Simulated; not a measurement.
**BHO (singlet): correlated methods under varied settings at distance B1–O2 = 2.030 Å**

What do other methods and options give for BHO (singlet) at this geometry, and how long do they take?

The runs use an electronic-structure code, Gaussian basis; the settings change from run to run.

24 further runs of the same task are left out: 8 for a known fault of the program, 13 that didn't finish, 3 set aside as unsound or not needed. Runs told in other sessions of the task aren't counted.

## (1) What is computed

The geometry derives from a PBE0/def2-TZVP stationary point (not a proven minimum). One bond is set to the value named and the two fragments are kept rigid.

3 atoms, charge 0, spin multiplicity 1.

Atoms are counted from 1 here; the program's logs count them from 0.

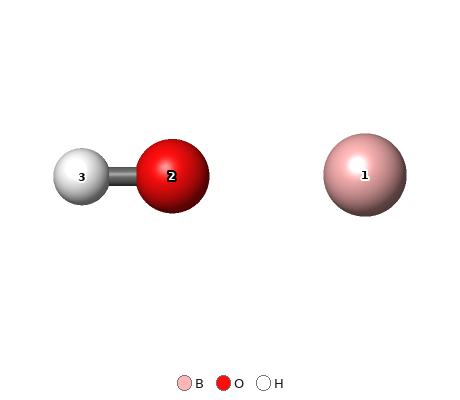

The geometry (boron pink, oxygen red, hydrogen white); atoms are numbered from 1 in the order of the file.

## (2) CCSD(T) on UHF/cc-pVDZ

The input, in.yaml:

```yaml
crystal:
  periodic: [false, false, false]
  atoms:
    - {symbol: B, position_ang: [0.000000, 0.000000, -1.670745]}
    - {symbol: O, position_ang: [0.000000, 0.000000, 0.359255]}
    - {symbol: H, position_ang: [0.000000, 0.000000, 1.311490]}
basis:
  gaussian: {orbitals: cc-pVDZ}
magnetization: {spin_polarized: true, initial_magnetization: 0}
correlation: {method: ccsd_t, electrons: outside_noble_gas}
```

On the command line:

```
$ dft run in.yaml --threads 1 --pin off --events-out ev --progress --plain --max-ram 2393MiB
```

Log, shortened:

```text
Functional definition: HF
  name "HF"
  cite "Fock, Z. Phys. 61, 126 (1930) doi:10.1007/BF01340294"
  parent pbe
[...]
306 factors; integrals over basis functions are off by at most 9.9e-4 eV
[...]
mean field -2719.37610865 eV, -99.9352287334 hartree, gradient 2.7e-6 eV, S^2 0.000000; 15 other end points of the search recorded, 0 dependent functions left out
determinant -2719.37610865 eV, -99.9352287334 hartree, with singles and doubles -2727.06954400 eV, -100.2179572680 hartree
determinant -2719.17327062 eV, -99.9277745734 hartree, with singles and doubles -2726.74461860 eV, -100.2060164798 hartree
determinant -2719.07301788 eV, -99.9240903532 hartree, with singles and doubles -2726.95220877 eV, -100.2136452777 hartree
determinant -2718.59584433 eV, -99.9065545486 hartree, with singles and doubles -2724.75056377 eV, -100.1327363163 hartree
determinant -2717.06477990 eV, -99.8502889685 hartree, with singles and doubles -2723.42336035 eV, -100.0839624902 hartree
determinant -2714.40223408 eV, -99.7524422144 hartree, with singles and doubles -2722.56913714 eV, -100.0525703664 hartree
determinant -2714.04204510 eV, -99.7392055138 hartree, with singles and doubles -2721.34686021 eV, -100.0076525177 hartree
determinant -2719.37610865 eV, -99.9352287334 hartree, with singles and doubles -2727.07244418 eV, -100.2180638476 hartree
determinant -2719.17327062 eV, -99.9277745734 hartree, with singles and doubles -2726.99556456 eV, -100.2152385735 hartree
determinant -2719.07301788 eV, -99.9240903532 hartree, with singles and doubles -2727.03028341 eV, -100.2165144679 hartree
2 core orbitals not correlated: weight in the atoms' cores, before any rotation towards them, 1.000 or more for the frozen orbitals, at most 0.000 for the correlated occupied ones
reference -2719.37610865 eV, -99.9352287334 hartree; 5, 5 occupied and 26, 26 virtual orbitals, 306 factors
second order -7.11814356 eV of doubles, -0.00000000 eV of singles
cycle   1  -7.69632967 eV  change    5.9e-6 eV  update   1.9e-6
perturbative correction -0.39258669 eV, -0.0144272948 hartree
Total energy: -2727.46502501 eV, -100.2324909270 hartree
```

Run time: 3.2 s. Hardware: 1 thread of Intel Xeon at 2.60GHz, shared host.

From the report: ⟨S²⟩ of the determinant 0.000 (pure singlet: 0.00); correlation -8.0889 eV; T1 0.051; largest double amplitude 0.09.

## (3) HF/6-31++G**

Changes to in.yaml since step 2:

```diff
@@ -7,4 +7,6 @@
 basis:
-  gaussian: {orbitals: cc-pVDZ}
+  gaussian: {orbitals: "6-31++G**"}
 magnetization: {spin_polarized: true, initial_magnetization: 0}
-correlation: {method: ccsd_t, electrons: outside_noble_gas}
+hamiltonian: {xc: hf}
+accuracy: high
+output: {orbitals: {seedname: orbitals}}
```

Same command.

Log:

```text
Functional definition: HF
  name "HF"
  cite "Fock, Z. Phys. 61, 126 (1930) doi:10.1007/BF01340294"
  parent pbe
  exchange = exact_x
  correlation = 0
748 factors; integrals over basis functions are off by at most 3.4e-9 eV
mean field evaluation 1: about -2714.9617 eV, gradient 3.2e1 eV
mean field evaluation 2: about -2714.9643 eV, gradient 3.2e1 eV
mean field evaluation 4: about -2719.5024 eV, gradient 2.4e0 eV
mean field evaluation 8: about -2719.5609 eV, gradient 3.5e-3 eV
mean field evaluation 16: about -2719.0437 eV, gradient 2.9e0 eV
mean field evaluation 32: about -2719.5349 eV, gradient 3.7e-1 eV
mean field evaluation 64: about -2718.3804 eV, gradient 2.7e-1 eV
mean field evaluation 96: about -2719.5609 eV, gradient 1.8e-6 eV
mean field -2719.56094263 eV, -99.9420212572 hartree, gradient 9.9e-8 eV, S^2 0.000000; 3 other end points of the search recorded, 0 dependent functions left out
reference -2719.56094263 eV, -99.9420212572 hartree; 7, 7 occupied and 37, 37 virtual orbitals, 748 factors
Total energy: -2719.56094263 eV, -99.9420212572 hartree
```

It took 0.69 s on 1 thread of Intel Xeon at 2.60GHz, shared host.

From the report: ⟨S²⟩ of the determinant 0.000 (pure singlet: 0.00).

## (4) CCSDT on UHF/6-31G

Changes to in.yaml since step 3:

```diff
@@ -7,6 +7,6 @@
 basis:
-  gaussian: {orbitals: "6-31++G**"}
+  gaussian: {orbitals: 6-31G}
 magnetization: {spin_polarized: true, initial_magnetization: 0}
-hamiltonian: {xc: hf}
+correlation: {method: ccsdt, electrons: outside_noble_gas}
 accuracy: high
-output: {orbitals: {seedname: orbitals}}
+output: {forces: true}
```

The command is unchanged.

Log, shortened:

```text
Functional definition: HF
  name "HF"
  cite "Fock, Z. Phys. 61, 126 (1930) doi:10.1007/BF01340294"
  parent pbe
[...]
398 factors; integrals over basis functions are off by at most 4.3e-9 eV
[...]
mean field -2718.59230276 eV, -99.9064243983 hartree, gradient 8.3e-8 eV, S^2 0.000000; 19 other end points of the search recorded, 0 dependent functions left out
determinant -2718.59230276 eV, -99.9064243983 hartree, with singles and doubles -2723.96487636 eV, -100.1038628364 hartree
determinant -2718.11850420 eV, -99.8890126225 hartree, with singles and doubles -2723.22196907 eV, -100.0765614972 hartree
determinant -2717.49318072 eV, -99.8660324084 hartree, with singles and doubles -2721.30625532 eV, -100.0061603153 hartree
determinant -2716.02718221 eV, -99.8121579568 hartree, with singles and doubles -2720.03975595 eV, -99.9596173219 hartree
[...]
determinant -2712.83403713 eV, -99.6948120397 hartree, with singles and doubles -2719.02596124 eV, -99.9223610535 hartree
2 core orbitals not correlated: weight in the atoms' cores, before any rotation towards them, 1.000 or more for the frozen orbitals, at most 0.000 for the correlated occupied ones
reference -2718.59230276 eV, -99.9064243983 hartree; 5, 5 occupied and 13, 13 virtual orbitals, 398 factors
second order -4.83223811 eV of doubles, -0.00000000 eV of singles
cycle   1  -4.78338690 eV  change    4.9e-2 eV  update   1.8e-1
[...]
cycle  28  -5.63308511 eV  change  -7.6e-10 eV  update  9.4e-10
[...]
Total energy: -2724.22538787 eV, -100.1134364578 hartree
Atom 0 at     0.000000     0.000000    -1.670745 Å, force     0.000000     0.000000     5.127786 eV/Å
Atom 1 at     0.000000     0.000000     0.359255 Å, force    -0.000000    -0.000000    -6.379006 eV/Å
Atom 2 at     0.000000     0.000000     1.311490 Å, force    -0.000000    -0.000000     1.251220 eV/Å
Dipole moment:     0.000000     0.000000    -0.166124 e Å
```

Run time: 8 s. Hardware: 1 thread of Intel Xeon at 2.60GHz, shared host.

From the report: ⟨S²⟩ of the determinant 0.000 (pure singlet: 0.00); correlation -5.6331 eV; T1 0.055; largest double amplitude 0.10.

## (5) CCSDT(Q)/6-31G*

Changes to in.yaml since step 4:

```diff
@@ -7,6 +7,6 @@
 basis:
-  gaussian: {orbitals: 6-31G}
+  gaussian: {orbitals: "6-31G*"}
 magnetization: {spin_polarized: true, initial_magnetization: 0}
-correlation: {method: ccsdt, electrons: outside_noble_gas}
-accuracy: high
+hamiltonian: {xc: {name: B3LYP}}
+correlation: {method: ccsdt_q, electrons: valence}
 output: {forces: true}
```

Launched as before.

Log, shortened:

```text
Functional definition: B3LYP
  name "B3LYP"
  cite "Stephens, Devlin, Chabalowski & Frisch, J. Phys. Chem. 98, 11623 (1994) doi:10.1021/j100096a001"
  cite "Becke, Phys. Rev. A 38, 3098 (1988) doi:10.1103/PhysRevA.38.3098"
  cite "Lee, Yang & Parr, Phys. Rev. B 37, 785 (1988) doi:10.1103/PhysRevB.37.785"
  cite "Vosko, Wilk & Nusair, Can. J. Phys. 58, 1200 (1980) doi:10.1139/p80-159"
[...]
507 factors; integrals over basis functions are off by at most 2.1e-7 eV
[...]
mean field -2733.93669331 eV, -100.4703203504 hartree, gradient 2.5e-7 eV, S^2 0.000000; 2 other end points of the search recorded, 0 dependent functions left out
2 core orbitals not correlated: weight in the atoms' cores, before any rotation towards them, 1.000 or more for the frozen orbitals, at most 0.000 for the correlated occupied ones
reference -2718.18511499 eV, -99.8914605240 hartree; 5, 5 occupied and 25, 25 virtual orbitals, 507 factors
second order -7.88095781 eV of doubles, -0.54739227 eV of singles
cycle   1  -6.76378093 eV  change     1.6e0 eV  update   3.1e-1
[...]
cycle  18  -8.31070136 eV  change    7.8e-7 eV  update   6.0e-7
perturbative correction -0.11613318 eV, -0.0042678157 hartree
[...]
Total energy: -2726.61194953 eV, -100.2011409814 hartree
Atom 0 at     0.000000     0.000000    -1.670745 Å, force     0.000000     0.000000     5.279270 eV/Å
Atom 1 at     0.000000     0.000000     0.359255 Å, force     0.000000    -0.000000    -6.281299 eV/Å
Atom 2 at     0.000000     0.000000     1.311490 Å, force     0.000000    -0.000000     1.002029 eV/Å
Dipole moment:    -0.000000    -0.000000    -0.127803 e Å
```

It took 82 s on 1 thread of Intel Xeon at 2.60GHz, shared host; peak memory 1.1 GiB.

From the report: ⟨S²⟩ of the determinant 0.000 (pure singlet: 0.00); correlation -8.4268 eV; T1 0.010; largest double amplitude 0.12. The orbitals are Kohn-Sham ones, so correlation energy and T1 don't compare with those on Hartree-Fock orbitals.

## (6) The runs in one table

Where basis and cores are those of an earlier FCI/6-31G run (-2724.2702 eV), and the records show the same count of frozen orbitals and kind of state, the miss against it is given; a blank cell means that this couldn't be shown.

```tsv
level	correlated	functions	energy (eV)	from FCI (meV)	time
CCSD(T) on UHF/cc-pVDZ	outside noble gas	33	-2727.4650		3.2 s
HF/6-31++G**		44	-2719.5609		0.69 s
CCSDT on UHF/6-31G	outside noble gas	20	-2724.2254	44.8	8 s
CCSDT(Q)/6-31G* (on B3LYP orbitals)	valence	32	-2726.6119		82 s
```

## (7) Results

| quantity | value |
| --- | --- |
| runs | 4 |
| quickest | HF/6-31++G**, 0.69 s |
| slowest | CCSDT(Q)/6-31G* (on B3LYP orbitals), 82 s |

Total energies in different bases, with other cores or another treatment of relativity can't be set against each other. CCSDT(Q)/6-31G* (on B3LYP orbitals) took 119 times as long as HF/6-31++G**; the jobs differ in more than the method.
